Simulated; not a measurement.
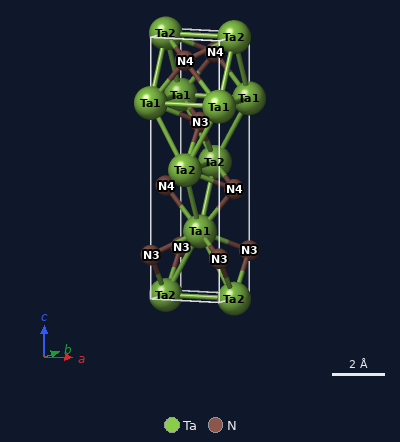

The structure as given in the input (ball-and-stick view of the cell 2 times as large as that of the calculation, set on its symmetry axes, seen at an oblique angle; atoms are numbered from 1 in the order of the input).

Single-point calculation, with input and output: TaN

- system: TaN (I4₁md, 4 atoms in the cell)
- method: DFT, PBE, plane waves, PAW, no spin polarisation

The structure was made by swapping elements on the sites of another compound; it need not be a known phase. Figures and captions count atoms from 1; the log counts them from 0 in places.

**Input file**
```yaml
crystal:
  lattice:
    - [-1.4574575676, 1.4574575676, 5.1439214297]
    - [1.4574575676, -1.4574575676, 5.1439214297]
    - [1.4574575676, 1.4574575676, -5.1439214297]
  atoms:
    - { symbol: Ta, position: [0.7487835124, 0.7487835124, 0.0] }
    - { symbol: Ta, position: [0.4987835124, -0.0012164876, 0.5] }
    - { symbol: "N", position: [0.1672164876, 0.1672164876, 0.0] }
    - { symbol: "N", position: [0.9172164876, 0.4172164876, 0.5] }
basis:
  ecutwfc: 420
kpoints:
  mp_grid: { grid: [14, 14, 14], shift: [0.5, 0.5, 0.5] }
hamiltonian:
  xc: pbe
scf:
  occupations: { method: gaussian, width: 0.02 }
  mixing: { algorithm: msr1, beta: 0.2 }
output:
  forces: true
  eigenvalues: true
  stress: true
```

Run on 1 thread of Intel Xeon (Granite Rapids), 192 GiB of memory available, shared host.

Command:
```bash
dft run input.yaml --threads 1 --pin off --max-ram 2560MiB --backend cpu --events-out ev --progress --plain --runs-dir out
```

**Output**
```
basis.fft_grid_basis auto: the FFT boxes are laid along the combinations [[1, 0, 1], [0, 1, 1], [0, 0, 1]] of the cell's own vectors, 2.915, 2.915 and 5.542 Å long. The dense box has 20×20×40 points. Along the cell's own vectors, as sized, it would have 40×40×40, 4.00 times as many. Of the 8 symmetry operations that the crystal satisfies within crystal.symmetry.tolerance (time reversal apart; of a slab, those that keep its plane) the dense box along the cell's own vectors carries 8, and the one as laid loses 6 of those. basis.fft_grid_basis: typed keeps the cell's own vectors: state it where this run's energies or levels are differenced outside the engine with another run's, or held beside a run that keeps those vectors.
Engine: dft, x86_64-unknown-linux-gnu
Pseudopotentials: kind: paw
Pseudopotential: Ta, paw, valence charge 13, recommended cutoff 420 eV (normal), Ta.paw
Pseudopotential: N, paw, valence charge 5, recommended cutoff 420 eV (normal), N.paw
Functional definition: PBE
  parameter kappa = 0.804
  parameter beta = 0.06672455060314922
  exchange = pbe_x(kappa = kappa, mu = beta*pi^2/3)
  correlation = pbe_c(beta = beta)
Crystal: 4 atoms, lattice volume = 43.707 Å³
Basis set: ecut = 420 eV, 853 PW (Γ), FFT grids on a1+a3, a2+a3, a3, exchange–correlation on 40×40×80 points (8 copies of the dense FFT grid, shifted against one another)
Bands: 22, of which v1, the nominal top of the filled ones, is band 18 counted from 1 (17 counted from 0)
Symmetry: 8 space group operations
Space group: I41md (ITA 109), of the structure as read, at distance tolerance 3.5e-5 Å
k-points: 240 of 2744 (time reversal used)
Non-local potential: Ta, projectors of the file, l = 0: 3, l = 1: 2, l = 2: 2, l = 3: 1
Non-local potential: N, projectors of the file, l = 0: 2, l = 1: 2, l = 2: 1
PAW form: soft (Blöchl's): semilocal exchange-correlation on the pseudo side does not see the compensation charge
PAW one-centre angular grid: Ta, 590 points (default); XC on 64 Gauss nodes
PAW one-centre angular grid: N, 110 points (default); XC on 64 Gauss nodes
Initial density: superposition of atomic densities (neutral atoms: chi_scale 0, normalization atom), corrected by the library's trained network
Initial wavefunctions: pseudopotential atomic-orbital guess
Functional: x = pbe(κ = 0.804, μ = 0.2195149727645171), c = pbe(β = 0.06672455060314922)
SCF iter   1: F=—  HF=-20636.928987 eV  |F-HF|=—  |Δ(HF+E_count)|=         —  Δρ=9.45e-3  dr2=1.59e-2  ethr=1.77e-3  ⟨swp⟩=6.0  Hψ=24503  notcnv=0
preconditioner: auto → none  [insulator: Δε(μ)=0.742 eV  Ē_g=9.666 eV  σ=0.020 eV  W_gap=1.00  n_scr=12 (ndim 8)  ℏωp=25.1 eV  f_vac=0.000  D(μ)=0.00/eV (n_scr^D=0)  ε∞_Penn≈7.8]
SCF iter   2: F=—  HF=-20636.929048 eV  |F-HF|=—  |Δ(HF+E_count)|=   6.11e-5  Δρ=7.52e-3  dr2=9.41e-3  ethr=4.43e-5  ⟨swp⟩=1.1  Hψ=7223  notcnv=0
SCF iter   3: F=—  HF=-20636.931108 eV  |F-HF|=—  |Δ(HF+E_count)|=   2.06e-3  Δρ=1.55e-3  dr2=9.07e-4  ethr=2.61e-5  ⟨swp⟩=2.1  Hψ=7991  notcnv=0
SCF iter   4: F=—  HF=-20636.930962 eV  |F-HF|=—  |Δ(HF+E_count)|=   1.46e-4  Δρ=4.67e-4  dr2=4.75e-5  ethr=2.52e-6  ⟨swp⟩=2.0  Hψ=7619  notcnv=0
SCF iter   5: F=—  HF=-20636.930963 eV  |F-HF|=—  |Δ(HF+E_count)|=   1.80e-6  Δρ=1.15e-4  dr2=2.51e-6  ethr=1.32e-7  ⟨swp⟩=2.1  Hψ=6983  notcnv=0
SCF iter   6: F=-20636.930965 eV  HF=-20636.930965 eV  |F-HF|=4.27e-8  |Δ(HF+E_count)|=   1.12e-6  Δρ=1.84e-5  dr2=3.96e-8  ethr=2.78e-10  ⟨swp⟩=3.4  Hψ=22645  notcnv=0
SCF 1 converged in 6 iterations: F = -20636.930965 eV  dr2 = 3.96e-8
  greatest PAW one-centre occupation: 0.999 electrons in one spin orbital (limit 2), on the Ta atom at site 1 (counted from 0), in its partial waves of l = 0
SCF converged after 6 iterations
Free energy (F): -20636.930965 eV
Harris-Foulkes:  -20636.930965 eV  (|F-HF|=4.27e-8)
Internal energy: -20636.930965 eV  (E = F + TS)
E sigma→0 (E₀):  -20636.930965 eV
Fermi energy:    20.131721 eV
--- Per-component energies (eV) ---
  E_band       = -114.510465
  E_kinetic    = 997.449767
  E_local      = -1224.133708  (includes V_loc(G=0)·N_el)
  E_nonlocal   = 119.210085
  E_hartree    = 411.196396
  E_xc         = -559.598101
  E_vxc        = -564.339841  (∫ρ·V_xc dr)
  E_paw        = -17048.226382  (= ΣΔE_a)
  E_vpaw       = -265.088649  (= ΣTr[D̂ρ^β])
  E_aug_tail   = 0.000400  (compensation charges beyond the density's cutoff)
  E_ewald      = -3332.829422
  E_smearing   = -0.000000  (= −TS)
  E_closure    = 0.000000  (closes the sum)
  Σ components = -20636.930965   (vs F -20636.930965, Δ=0.00e0)
--- Forces (eV/Å), atoms counted from 1 ---
  atom   1  Ta    -0.00000000     0.00000000    -0.00868133
  atom   2  Ta     0.00000000     0.00000000    -0.00868133
  atom   3  N     -0.00000000    -0.00000000     0.00865251
  atom   4  N     -0.00000000     0.00000000     0.00865251
  max |Σ_I F_I| component: 5.76e-5 eV/Å
--- Stress (GPa, compression-positive) ---
       -0.019235       0.000000      -0.000000
        0.000000      -0.019235      -0.000000
       -0.000000       0.000000       0.001631
  P = ⅓ Tr σ = -0.0123 GPa (-0.123 kbar)
--- Band table (eV; the first three rows and the last of 240) ---
  k-point 0: bands = ["-48.5427", "-48.4746", "-15.5850", "-14.9404", "-14.9309", "-14.7381", "-14.7242", "-14.6222", "2.4497", "4.4779", "11.7459", "14.7376", "15.4850", "15.5767", "15.9116", "15.9768", "17.2724", "17.3573", "21.6963", "22.0271", "22.5596", "23.0542"]
  k-point 1: bands = ["-48.5283", "-48.4656", "-15.5283", "-15.0553", "-15.0215", "-14.8488", "-14.8145", "-14.6183", "2.9282", "4.5515", "12.0904", "14.0411", "14.9958", "15.1297", "15.5381", "15.8017", "17.9506", "18.1399", "21.1819", "21.2201", "21.8675", "23.4769"]
  k-point 2: bands = ["-48.5071", "-48.4529", "-15.4570", "-15.2082", "-15.1354", "-14.9898", "-14.9344", "-14.6295", "3.5420", "4.5714", "12.6958", "13.0897", "14.1167", "14.9035", "15.0590", "15.8818", "18.6219", "18.6957", "20.5026", "21.3426", "21.8436", "24.2470"]
  k-point 239: bands = ["-48.5113", "-48.5105", "-15.1473", "-15.1313", "-14.9543", "-14.9212", "-14.6964", "-14.6572", "3.3416", "3.3716", "13.2913", "13.3826", "14.9738", "15.1196", "15.8578", "16.4289", "16.8507", "17.3581", "22.7190", "22.8617", "23.1709", "23.5196"]
```

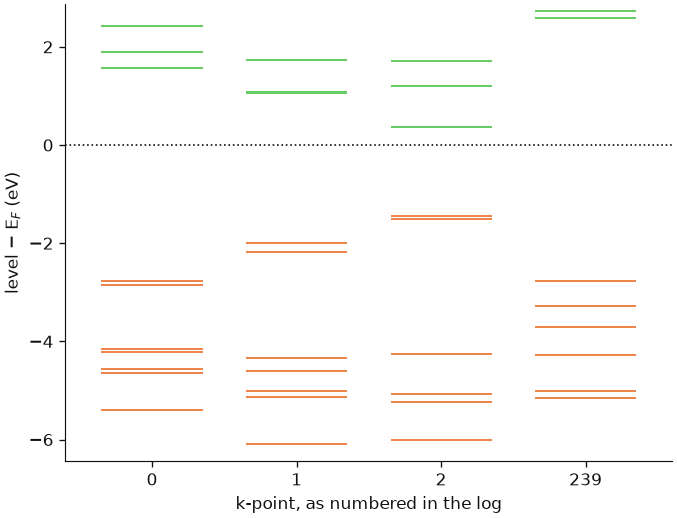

Kohn–Sham levels near the Fermi level (dotted) at the few k-points that the log prints; levels within 0.02 eV of each other stand side by side. Among these points the highest filled and lowest empty levels are 1.81 eV apart; the gap on the full mesh, 0.74 eV, has an edge at a point that isn't printed.

**Key numbers**

| quantity | value |
| --- | --- |
| outcome | converged |
| space group (tolerance 0.01 Å) | I4₁md (109) |
| electrons treated | 36 |
| free energy | −20636.9310 eV |
| Fermi energy | 20.132 eV |
| gap on the k-point mesh | 0.74 eV |
| pressure | −0.01 GPa |
| largest force (length of the vector) | 0.009 eV/Å |
| wall time | 9.1 s |
| peak memory | 0.53 GiB |

**Remarks**

Settings chosen away from the usual ones: scf.mixing.algorithm set to msr1; scf.mixing.beta set to 0.2; kpoints.mp_grid.shift set to [0.5, 0.5, 0.5]. Spin–orbit coupling is left out, which matters for Ta.
